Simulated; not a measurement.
# Ga2SeS (model structure): convergence and level of theory in optics, part 2 of 2

Aim: to see which settings the spectrum of Ga2SeS (model structure) depends on, and what each costs. The cell was made here by substitution or stacking, whether or not such a phase is known.

DFT, PBE, plane-wave PAW, default files, scalar-relativistic, independent-particle optical response without local fields.

So far. Step 4 (Sum at the mesh points, 14×14×1): The static polarisability hardly moves (4.503 to 4.507 Å) and the least direct gap stays at 2.13 eV, in 47 % of the base run's time. Step 5 (Settings drawn wide): The static polarisability stays at 4.50 Å, the least direct gap stays at 2.13 eV, the onset stays at 2.24 eV and the strongest peak stays at 4.16 eV, at about the same cost.

### 7. Spin-orbit coupling

Spin-orbit coupling splits p, d and f bands, most on heavy atoms, and doubles the states to solve for.

This step: DFT, PBE, plane-wave PAW, default files, with spin-orbit coupling, independent-particle optical response without local fields.

input.yaml

```yaml
crystal:
  lattice:
    - [3.7216038207, -2.9e-09, 0.0]
    - [1.8608019129, 3.2230034501, 0.0]
    - [0.0, 0.0, 33.0250492031]
  atoms:
    - { symbol: Se, position: [0.6666666667, 0.6666666667, 0.2412400878] }
    - { symbol: Ga, position: [0.0, 0.0, 0.2779666081] }
    - { symbol: Ga, position: [0.0, 0.0, 0.3527744631] }
    - { symbol: S, position: [0.6666666667, 0.6666666667, 0.3842999654] }
  periodic: [true, true, false]
kpoints:
  mp_grid: { grid: [8, 8, 1] }
scf:
  occupations: { method: fixed }
hamiltonian:
  xc: pbe
  pseudopotentials: { kind: paw_fr }
magnetization:
  noncollinear: true
  spin_orbit: true
output:
  optics:
    e_range: [0, 15]
    de: 0.05
    sigma: 0.1
    nscf_kmesh: { grid: [15, 15, 1] }
    bands: { spectra_wanted_up_to: 15 }
```

On the command line:

```bash
$ dft run input.yaml --threads 4 --pin off --max-ram 8192MiB --backend cpu --events-out ev --progress --plain --runs-dir out
```

Numbers of over 12 decimals in the logs are rounded to 6 here.

The program printed:

```text
[...]
Crystal: 4 atoms, lattice volume = 396.127 Å³
Basis set: ecut = 420 eV, 7779 PW (Γ)
Bands: 58, of which v1, the nominal top of the filled ones, is band 48 counted from 1 (47 counted from 0)
[...]
k-points: 10 of 64 (time reversal used)
[...]
SCF 1 converged in 16 iterations: F = -13939.968188 eV  dr2 = 4.36e-12
[...]
SCF converged after 16 iterations
Magnetization: |M| = 0.0000 μB,  M = (+0.0000, +0.0000, +0.0000) μB
[...]
Free energy (F): -13939.968188 eV
[...]
Fermi energy:    -5.990904 eV
[...]
(head of the table of spectra)
# eps_inf(xx yy zz) = 2.716938 2.716938 2.520954
# eps_inf_bands = all
# eps_inf_summed_bands(xx yy zz) = 2.702415 2.702415 2.506288
# eps_inf_completed(xx yy zz) = 2.716938 2.716938 2.520954
# k_sum = mesh_cells
# eps2_relative_error = 0.0014
# eps_inf_relative_error = 0.0040
# f_sum_n_eff(xx yy zz) = 18.737339 18.737339 18.666950 of n_electrons = 48.000000
# f_sum_n_eff_momentum_only(xx yy zz) = 19.616386 19.616386 19.508001
# n_bands = 182
# n_bands_set_by = photon_energy
# valid_up_to_ev = 21.639964
# evaluated_top_ev = 71.000000
# all_electron_strengths = true
# band_completion = completed
# lanczos_steps = 6
# wanted_up_to_ev = 15.000000
# change_inside_cells = 0.0000 (estimated)
```

Wall time 3.5 min (4 threads of AMD EPYC 9R45, shared host); peak memory 4.2 GiB.

Numbers from this step:

```
static polarisability along x                         : 4.512 Å
onset (0.5 % absorbance, or the direct gap if higher) : 2.160 eV
strongest absorbance peak                             : 4.659 eV
peak absorbance                                       : 27.43 %
least direct gap on the mesh                          : 2.091 eV
bands summed                                          : 182
spectra valid up to                                   : 21.64 eV
program's estimate of the k-sum error in Im epsilon   : 0.14 %
```

The absorbance of the free sheet has structure finer than the step of the table below, so its rows give means over 1 eV, whole bins alone (the curve runs from 0 to 15 eV). Peaks (eV: height): base run 4.2: 27.7, 4.7: 27.4, 6.4: 20.1; spin-orbit coupling 4.2: 26.7, 4.7: 27.4, 6.4: 20.5.

The runs together. The absorbance of the free sheet by photon energy; means over each step:

| photon energy (eV) | base run (%) | spin-orbit coupling (%) |
| --- | --- | --- |
| 1 | 0 | 0 |
| 2 | 0.265 | 0.278 |
| 3 | 3.21 | 3.36 |
| 4 | 16.6 | 16.6 |
| 5 | 23.0 | 23.0 |
| 6 | 16.8 | 16.9 |
| 7 | 16.6 | 16.4 |
| 8 | 10.5 | 10.5 |
| 9 | 7.71 | 7.75 |
| 10 | 7.18 | 7.16 |
| 11 | 4.96 | 4.99 |
| 12 | 4.16 | 4.15 |
| 13 | 2.85 | 2.86 |
| 14 | 2.48 | 2.48 |

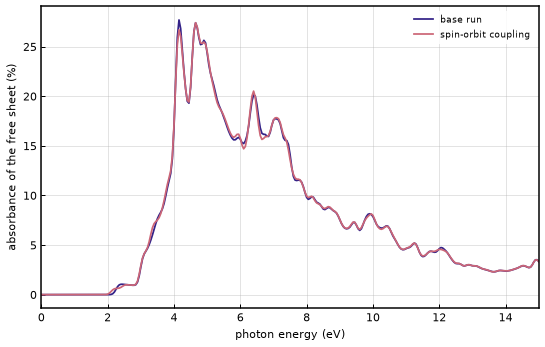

Absorbance of the free sheet, plotted against photon energy.

The static polarisability hardly moves (4.503 to 4.512 Å), the least direct gap goes from 2.13 to 2.09 eV, the onset goes from 2.24 to 2.16 eV and the strongest peak goes from 4.16 to 4.66 eV, at 7.5 times the base run's time.

### 8. Functional PBEsol

Another local or semilocal functional on the same cell shows how much of the result is the choice of functional.

This step: DFT, PBEsol, plane-wave PAW, default files, scalar-relativistic, independent-particle optical response without local fields.

input.yaml: that of step 7 with these lines changed.

```diff
@@ -16,7 +16,4 @@
 hamiltonian:
-  xc: pbe
-  pseudopotentials: { kind: paw_fr }
-magnetization:
-  noncollinear: true
-  spin_orbit: true
+  xc: pbesol
+  pseudopotentials: { kind: paw }
 output:
```

The program printed:

```text
[...]
Crystal: 4 atoms, lattice volume = 396.127 Å³
Basis set: ecut = 420 eV, 7779 PW (Γ)
Bands: 29, of which v1, the nominal top of the filled ones, is band 24 counted from 1 (23 counted from 0)
[...]
k-points: 10 of 64 (time reversal used)
[...]
SCF 1 converged in 12 iterations: F = -13797.835742 eV  dr2 = 4.65e-12
[...]
SCF converged after 12 iterations
Free energy (F): -13797.835742 eV
[...]
Fermi energy:    -6.040348 eV
[...]
(head of the table of spectra)
# eps_inf(xx yy zz) = 2.769102 2.769102 2.539885
# eps_inf_bands = all
# eps_inf_summed_bands(xx yy zz) = 2.754584 2.754584 2.525224
# eps_inf_completed(xx yy zz) = 2.769102 2.769102 2.539885
# k_sum = mesh_cells
# eps2_relative_error = 0.0004
# eps_inf_relative_error = 0.0039
# f_sum_n_eff(xx yy zz) = 18.751564 18.751564 18.681719 of n_electrons = 48.000000
# f_sum_n_eff_momentum_only(xx yy zz) = 19.638768 19.638768 19.532517
# n_bands = 91
# n_bands_set_by = photon_energy
# valid_up_to_ev = 21.705872
# evaluated_top_ev = 70.450000
# all_electron_strengths = true
# band_completion = completed
# lanczos_steps = 6
# wanted_up_to_ev = 15.000000
# change_inside_cells = 0.0000 (estimated)
```

Wall time 28 s (4 threads); peak memory 1.6 GiB; 1.8 min of CPU time.

Numbers from this step:

| Property | Result |
| --- | --- |
| static polarisability along x | 4.649 Å |
| onset (0.5 % absorbance, or the direct gap if higher) | 2.180 eV |
| strongest absorbance peak | 4.581 eV |
| peak absorbance | 27.68 % |
| least direct gap on the mesh | 2.065 eV |
| bands summed | 91 |
| spectra valid up to | 21.71 eV |
| program's estimate of the k-sum error in Im epsilon | 0.04 % |
| electrons in the f-sum | 18.75 |

The absorbance of the free sheet has structure finer than the step of the table below, so its rows give means over 1 eV, whole bins alone (the curve runs from 0 to 15 eV). Peaks (eV: height): base run 4.2: 27.7, 4.7: 27.4, 6.4: 20.1; functional PBEsol 4.1: 27.5, 4.6: 27.6, 6.3: 20.0.

The runs together. Absorbance of the free sheet against photon energy; means over each step:

| photon energy (eV) | base run (%) | functional PBEsol (%) |
| --- | --- | --- |
| 1 | 0 | 0 |
| 2 | 0.265 | 0.326 |
| 3 | 3.21 | 3.74 |
| 4 | 16.6 | 17.7 |
| 5 | 23.0 | 22.8 |
| 6 | 16.8 | 17.0 |
| 7 | 16.6 | 16.3 |
| 8 | 10.5 | 10.0 |
| 9 | 7.71 | 7.54 |
| 10 | 7.18 | 6.98 |
| 11 | 4.96 | 4.85 |
| 12 | 4.16 | 4.05 |
| 13 | 2.85 | 2.74 |
| 14 | 2.48 | 2.44 |

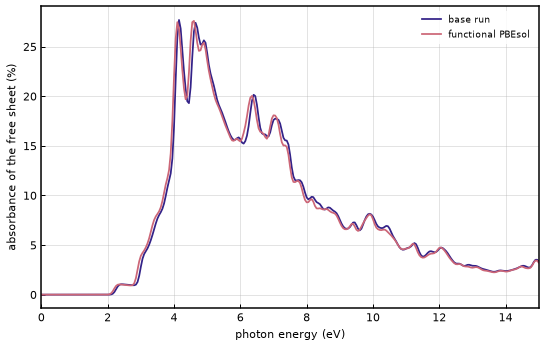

Absorbance of the free sheet against photon energy.

The static polarisability goes from 4.50 to 4.65 Å, the least direct gap goes from 2.13 to 2.07 eV, the onset goes from 2.24 to 2.18 eV and the strongest peak goes from 4.16 to 4.58 eV, at about the same cost.

### 9. Runs side by side

Missteps, static runs and runs along another axis are left out of this table.

Times are for 4 threads of AMD EPYC 9R45, shared host. The series side by side:

| no. | run | static polarisability along x (Å) | least direct gap on the mesh (eV) | time | memory (GiB) |
| --- | --- | --- | --- | --- | --- |
| 1 | spectrum | 4.503 | 2.133 | 28 s | 1.5 |
| 2 | sum at the mesh points, 14×14×1 (k not converged) | 4.507 | 2.133 | 13 s | 1.3 |
| 3 | settings drawn wide | 4.503 | 2.133 | 28 s | 1.6 |
| 4 | spin-orbit coupling | 4.512 | 2.091 | 3.5 min | 4.2 |
| 5 | functional PBEsol | 4.649 | 2.065 | 28 s | 1.6 |

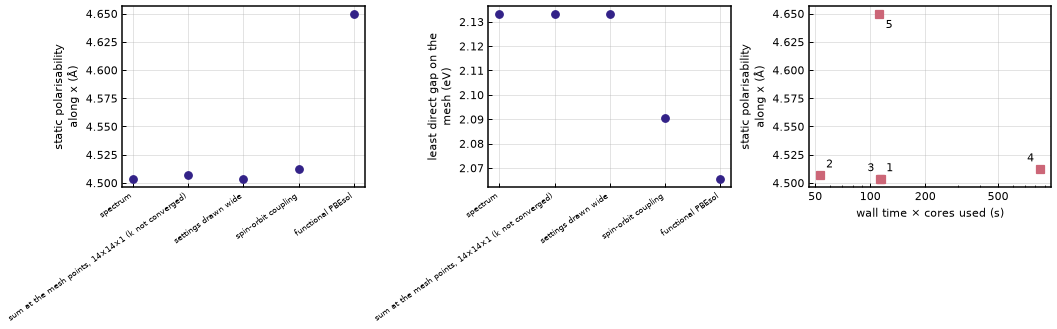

The series as plots; the last panel sets the first result against cost, with the runs numbered as in the table.

### 10. Summary of results

```yaml
static_polarisability_along_x: 4.50 Å
onset_0p5_absorbance_or_the_direct_gap_if_higher: 2.24 eV
strongest_absorbance_peak: 4.16 eV
peak_absorbance: 27.7 %
```

**Reading.** The static polarisability, missteps apart, moves most in “functional PBEsol” (+3 %). It changes by under 1 % in “spin-orbit coupling”, “sum at the mesh points, 14×14×1” and “settings drawn wide”. In the base run the highest peak of the absorbance is 27.7 % of normally incident light, at 4.16 eV (E ∥ x, up to 15 eV). Across the runs of step 9 the static polarisability along x runs from 4.50 Å (spectrum) to 4.65 Å (functional PBEsol), while the wall time spans a factor of 16. Excitons and phonon-assisted transitions are missing, and so are local fields; PBE gaps are as a rule too small, which pulls the onset down and the polarisability up. In the base run ε includes the program's bounded estimate of what the bands above those summed add. In the base run the cell is 33.0 Å high, and the in-plane polarisability is (ε − 1) times that height over 4π; a run in another cell uses its own height.

[Logs are printed without paths, hosts, clocks, repeated set-up lines and the standing remarks that a program may print on its own settings, such as how far it seeks lower states.]

[Hosts, paths, dates, database ids (printed as entryN), source tags and the programs' standing remarks are cut or masked in the printed files.]
